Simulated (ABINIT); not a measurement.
**MgO (P6_3mc): G0W0 with ABINIT, start to end**

How does a plane-wave GW calculation on MgO (P6_3mc) run from the first input to the gap?

Calculated with ABINIT 10.8.3; LDA and many-body steps on it, plane waves.

## (1) Set-up

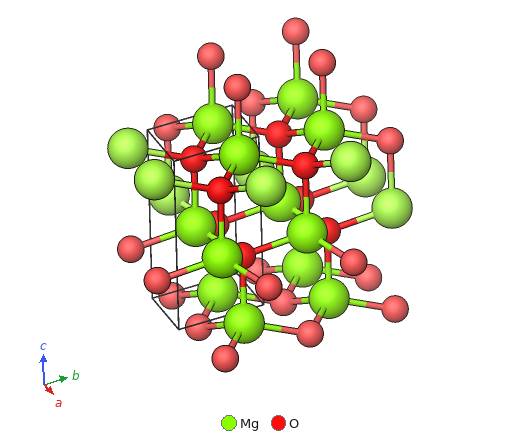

The cell as given, slightly off an axis (magnesium green, oxygen red). 2×2×1 cells are drawn. Some periodic images of atoms are drawn too.

The cell and positions are those that the Materials Project relaxed with its own functionals (PBE, PBE+U or r2SCAN), kept fixed. This is not the form that MgO usually takes at ambient conditions.

## (2) Ground state

This step: ABINIT 10.8.3; DFT, LDA, plane waves, norm-conserving pseudopotentials.

The ground-state density comes first.

Contents of run.abi:

```
acell 3*1.0 Angstrom
rprim 
  3.307786986490 0.000000000027 0.000000000000
  -1.653893493269 2.864627560595 0.000000000000
  0.000000000000 0.000000000000 4.982881670000
ntypat 2
znucl 12 8
natom 4
typat 1 1 2 2
xred 
  0.333333333333 0.666666666667 0.002159740000
  0.666666666667 0.333333333333 0.502159740000
  0.333333333333 0.666666666667 0.402440260000
  0.666666666667 0.333333333333 0.902440260000
pp_dirpath "pseudos"
pseudos "Mg.upf, O.upf"
ecut 38
ngkpt 6 6 4
nshiftk 1
shiftk 0 0 0
kptopt 1
chksymbreak 0
nband 22
occopt 1
tolvrs 1e-10
nstep 60
prtwf 0
indata_prefix "in"
outdata_prefix "out"
tmpdata_prefix "tmp"
```

Started as:

```
$ OMP_NUM_THREADS=1 mpirun -n 4 abinit run.abi > log
```

Numbers of over 12 decimals in the logs are rounded to 6 here.

Output:

```text
.Version 10.8.3 of ABINIT. v10.8.2 released Aug 2026.

 Symmetries : space group P6_3 m c (#186); Bravais hP (primitive hexag.)
================================================================================
 Values of the parameters that define the memory need of the present run
     intxc =       0    ionmov =       0      iscf =       7    lmnmax =       5
     lnmax =       5     mgfft =      54  mpssoang =       3    mqgrid =    3001
     natom =       4  nloc_mem =       1    nspden =       1   nspinor =       1
    nsppol =       1      nsym =      12    n1xccc =    2501    ntypat =       2
    occopt =       1   xclevel =       1
-    mband =          22        mffmem =           1         mkmem =           6
       mpw =        3588          nfft =       69984          nkpt =          21
================================================================================
  Rough estimation (10% accuracy) of disk space for files :
================================================================================

--------------------------------------------------------------------------------
------------- Echo of variables that govern the present computation ------------
--------------------------------------------------------------------------------
 -outvars: echo values of preprocessed input variables --------
            acell      1.8897261259E+00  1.8897261259E+00  1.8897261259E+00 Bohr

      chksymbreak           0
             ecut      3.80000000E+01 Hartree
-          fftalg         312

              ixc       -1012
              kpt      0.00000000E+00  0.00000000E+00  0.00000000E+00
                       1.66666667E-01  0.00000000E+00  0.00000000E+00
                       3.33333333E-01  0.00000000E+00  0.00000000E+00
                       5.00000000E-01  0.00000000E+00  0.00000000E+00
                       1.66666667E-01  1.66666667E-01  0.00000000E+00
                       3.33333333E-01  1.66666667E-01  0.00000000E+00
                       3.33333333E-01  3.33333333E-01  0.00000000E+00
                       0.00000000E+00  0.00000000E+00  2.50000000E-01
                       1.66666667E-01  0.00000000E+00  2.50000000E-01
   [... 10 further rows ...]
                       3.33333333E-01  1.66666667E-01  5.00000000E-01
                       3.33333333E-01  3.33333333E-01  5.00000000E-01
         kptrlatt        6    0    0      0    6    0      0    0    4
          kptrlen      3.75048689E+01
P           mkmem           6
            natom           4
            nband          22
            ngfft          36      36      54
             nkpt          21
            nstep          60
             nsym          12
           ntypat           2
              occ      2.000000  2.000000  2.000000  2.000000  2.000000  2.000000
                       2.000000  2.000000  2.000000  2.000000  2.000000  2.000000
                       2.000000  2.000000  2.000000  2.000000  0.000000  0.000000
                       0.000000  0.000000  0.000000  0.000000
            prtwf           0
            rprim      3.3077869865E+00  2.7000000000E-11  0.0000000000E+00
[...]
spgroup         186

           tolvrs      1.00000000E-10

             xred      3.3333333333E-01  6.6666666667E-01  2.1597400000E-03
[...]
znucl       12.00000    8.00000

================================================================================

 chkinp: Checking input parameters for consistency.

================================================================================
== DATASET  1 ==================================================================
-   mpi_nproc: 4, omp_nthreads: 1 (-1 if OMP is not activated)

--- !DatasetInfo
iteration_state: {dtset: 1, }
dimensions: {natom: 4, nkpt: 21, mband: 22, nsppol: 1, nspinor: 1, nspden: 1, mpw: 3588, }
cutoff_energies: {ecut:  38.0, pawecutdg:  -1.0, }
electrons: {nelect:   3.20000000E+01, charge:   0.00000000E+00, occopt:   1.00000000E+00, tsmear:   1.00000000E-02, }

 Real(R)+Recip(G) space primitive vectors, cartesian coordinates (Bohr,Bohr^-1):
 R(1)=  6.2508115  0.0000000  0.0000000  G(1)=  0.1599792  0.0923641  0.0000000
 R(2)= -3.1254057  5.4133615  0.0000000  G(2)=  0.0000000  0.1847281  0.0000000
 R(3)=  0.0000000  0.0000000  9.4162817  G(3)=  0.0000000  0.0000000  0.1061990
 Unit cell volume ucvol=  3.1862722E+02 bohr^3
 Angles (23,13,12)=  9.00000000E+01  9.00000000E+01  1.20000000E+02 degrees

 getcut: wavevector=  0.0000  0.0000  0.0000  ngfft=  36  36  54
         ecut(hartree)=     38.000   => boxcut(ratio)=   2.06660

--- Pseudopotential description ------------------------------------------------
- Mg Generated using ONCVPSP code by D. R. Hamann
- 12.00000  10.00000  180309                  znucl, zion, pspdat
12 -1012 1 -1 1510                            pspcod,pspxc,lmax,lloc,mmax
     nproj     2     2     0
  pspatm : epsatm=    9.23542517
         --- l  ekb(1:nproj) -->
[...]
pspatm: atomic psp has been read  and splines computed

- O Generated using ONCVPSP code by D. R. Hamann
-  8.00000   6.00000  201201                  znucl, zion, pspdat
12 -1012 2 -1 926                             pspcod,pspxc,lmax,lloc,mmax
     nproj     2     2     1
  pspatm : epsatm=    6.27558587
[...]
tolerances: {tolvrs: 1.00E-10, }

     iter   Etot(hartree)      deltaE(h)  residm     vres2
 ETOT  1  -151.45498936456    -1.515E+02 1.254E-01 9.328E+02
 ETOT  2  -151.41701801720     3.797E-02 1.612E-02 1.122E+03
 ETOT  3  -151.80808471028    -3.911E-01 1.018E-02 1.636E+01
 ETOT  4  -151.81308592453    -5.001E-03 1.237E-03 5.812E-01
 ETOT  5  -151.81324690512    -1.610E-04 6.108E-04 1.496E-02
 ETOT  6  -151.81324958436    -2.679E-06 2.930E-04 2.959E-03
 ETOT  7  -151.81325040815    -8.238E-07 1.851E-04 1.289E-05
 ETOT  8  -151.81325041147    -3.323E-09 8.275E-05 2.693E-07
 ETOT  9  -151.81325041156    -8.569E-11 4.780E-05 3.268E-09
 ETOT 10  -151.81325041156    -5.400E-13 2.077E-05 3.422E-10
 ETOT 11  -151.81325041156    -3.126E-12 1.161E-05 1.160E-11

 At SCF step   11       vres2   =  1.16E-11 < tolvrs=  1.00E-10 =>converged.

 Cartesian components of stress tensor (hartree/bohr^3)
  sigma(1 1)=  1.84772402E-04  sigma(3 2)=  0.00000000E+00
  sigma(2 2)=  1.84772402E-04  sigma(3 1)=  0.00000000E+00
  sigma(3 3)=  1.69018262E-04  sigma(2 1)=  2.14737529E-15

--- !ResultsGS
iteration_state: {dtset: 1, }
comment   : Summary of ground state results
lattice_vectors:
- [  6.2508115,   0.0000000,   0.0000000, ]
- [ -3.1254057,   5.4133615,   0.0000000, ]
- [  0.0000000,   0.0000000,   9.4162817, ]
lattice_lengths: [   6.25081,    6.25081,    9.41628, ]
lattice_angles: [ 90.000,  90.000, 120.000, ] # degrees, (23, 13, 12)
lattice_volume:   3.1862722E+02
convergence: {deltae: -3.126E-12, res2:  1.160E-11, residm:  1.161E-05, diffor: null, }
etotal    :  -1.51813250E+02
entropy   :   0.00000000E+00
fermie    :   7.30644150E-02
cartesian_stress_tensor: # hartree/bohr^3
- [  1.84772402E-04,   2.14737529E-15,   0.00000000E+00, ]
- [  2.14737529E-15,   1.84772402E-04,   0.00000000E+00, ]
- [  0.00000000E+00,   0.00000000E+00,   1.69018262E-04, ]
pressure_GPa:  -5.2817E+00
xred      :
- [  3.3333E-01,   6.6667E-01,   2.1597E-03, Mg]
- [  6.6667E-01,   3.3333E-01,   5.0216E-01, Mg]
- [  3.3333E-01,   6.6667E-01,   4.0244E-01,  O]
- [  6.6667E-01,   3.3333E-01,   9.0244E-01,  O]
cartesian_forces: # hartree/bohr
- [ -3.36536958E-31,   3.30309495E-30,   7.36700197E-04, ]
- [  1.00961087E-30,   5.63469139E-30,   7.36700197E-04, ]
- [ -1.68268479E-30,  -5.24609198E-30,  -7.36700197E-04, ]
- [  1.00961087E-30,  -3.69169436E-30,  -7.36700197E-04, ]
force_length_stats: {min:   7.36700197E-04, max:   7.36700197E-04, mean:   7.36700197E-04, }

 Integrated electronic density in atomic spheres:
 ------------------------------------------------
 Atom  Sphere_radius  Integrated_density
[...]
4        2.00000          6.25429356
================================================================================

 ----iterations are completed or convergence reached----

 Mean square residual over all n,k,spin=   56.544E-09; max=  11.612E-06
 reduced coordinates (array xred) for    4 atoms
       0.333333333333      0.666666666667      0.002159740000
       0.666666666667      0.333333333333      0.502159740000
       0.333333333333      0.666666666667      0.402440260000
       0.666666666667      0.333333333333      0.902440260000
 rms dE/dt=  4.0052E-03; max dE/dt=  6.9916E-03; dE/dt below (all hartree)
    1       0.000000000000      0.000000000000     -0.006882381301
    2       0.000000000000      0.000000000000     -0.006882381301
    3       0.000000000000      0.000000000000      0.006991571830
    4       0.000000000000      0.000000000000      0.006991571830

 cartesian coordinates (angstrom) at end:
    1     -1.6e-11     1.909752     0.010762
    2      1.653893     0.954876     2.502203
    3     -1.6e-11     1.909752     2.005312
    4      1.653893     0.954876     4.496753

 cartesian forces (hartree/bohr) at end:
    1     -0.000000     0.000000     0.0007367
    2      0.000000     0.000000     0.0007367
    3     -0.000000    -0.000000    -0.0007367
    4      0.000000    -0.000000    -0.0007367
 frms,max,avg= 4.2533406E-04 7.3670020E-04   0.000E+00  0.000E+00 -5.798E-06 h/b

 cartesian forces (eV/Angstrom) at end:
    1     -0.000000     0.000000     0.037883
    2      0.000000     0.000000     0.037883
    3     -0.000000    -0.000000    -0.037883
    4      0.000000    -0.000000    -0.037883
 frms,max,avg= 2.1871557E-02 3.7882647E-02   0.000E+00  0.000E+00 -2.981E-04 e/A
 length scales=  1.889726125908  1.889726125908  1.889726125908 bohr
              =  1.000000000000  1.000000000000  1.000000000000 angstroms
 prteigrs : about to open file out_EIG
 Fermi (or HOMO) energy (hartree) =   0.07306   Average Vxc (hartree)=  -0.38801
 Eigenvalues (hartree) for nkpt=  21  k points:
 kpt#   1, nband= 22, wtk=  0.00694, kpt=  0.0000  0.0000  0.0000 (reduced coord)
  -2.53961   -2.53944   -1.34521   -1.34336   -1.34308   -1.34308   -1.34274   -1.34274
  -0.51235   -0.48025   -0.04923    0.04396    0.04396    0.05667    0.05667    0.07306
   0.19725    0.37936    0.44647    0.58291    0.58291    0.65718
 prteigrs : prtvol=0 or 1, do not print more k-points.

--- !EnergyTerms
iteration_state     : {dtset: 1, }
comment             : Components of total free energy in Hartree
kinetic             :  9.01996613008330E+01
hartree             :  4.93489115375277E+01
xc                  : -2.38160680521000E+01
Ewald energy        : -8.35302083942087E+01
psp_core            :  3.11556778602325E+00
local_psp           : -1.45291583662518E+02
non_local_psp       : -4.18395309271213E+01
total_energy        : -1.51813250411564E+02
total_energy_eV     : -4.13104899420691E+03
band_energy         : -2.80153133508001E+01

 Cartesian components of stress tensor (hartree/bohr^3)
  sigma(1 1)=  1.84772402E-04  sigma(3 2)=  0.00000000E+00
  sigma(2 2)=  1.84772402E-04  sigma(3 1)=  0.00000000E+00
  sigma(3 3)=  1.69018262E-04  sigma(2 1)=  2.14737529E-15

-Cartesian components of stress tensor (GPa)         [Pressure= -5.2817E+00 GPa]
- sigma(1 1)=  5.43619175E+00  sigma(3 2)=  0.00000000E+00
- sigma(2 2)=  5.43619174E+00  sigma(3 1)=  0.00000000E+00
- sigma(3 3)=  4.97268896E+00  sigma(2 1)=  6.31779622E-11

== END DATASET(S) ==============================================================
================================================================================

 -outvars: echo values of variables after computation  --------
           etotal     -1.5181325041E+02
            nband          22
             nkpt          21
          spgroup         186
 [... the other variables as echoed above ...]

 Calculation completed.
```

Run time: 18 s. Hardware: 4 MPI ranks of Arm Neoverse V1, shared host; peak memory 0.31 GiB; 73 s of CPU time.

Numbers from this step:

```
total energy               : -4131.0490 eV
gap                        : 3.379 eV
k of the valence top       : 0, 0, 0
k of the conduction bottom : 0, 0, 0
least direct gap           : 3.379 eV
pressure                   : -5.282 GPa
```

The gap is direct, at Γ.

The cutoff was set for levels, not for stress, so the pressure can be off by some GPa.

(Continued in part 2 of 3.)

[Paths, hosts, dates, memory and timing lines, banners, echoed tables and standing remarks are left out of the program output.]

[Logs are printed without paths, hosts, clocks, repeated set-up lines and the standing remarks that a program may print on its own settings, such as how far it seeks lower states.]

[Runs of the session that timed out or met a known fault of the program may be left out.]

[Hosts, paths, dates, database ids (printed as entryN), source tags and the programs' standing remarks are cut or masked in the printed files.]

[G0W0 gaps are taken among the corrected bands and points alone; a level outside them can change the order at an edge.]

[Where the unnamed code stands beside ABINIT at settings called matched, ABINIT's density can come from a denser mesh and the files from another edition; pairs whose starting gaps differed by over 0.03 eV were left out, so agreement reads better than it is.]
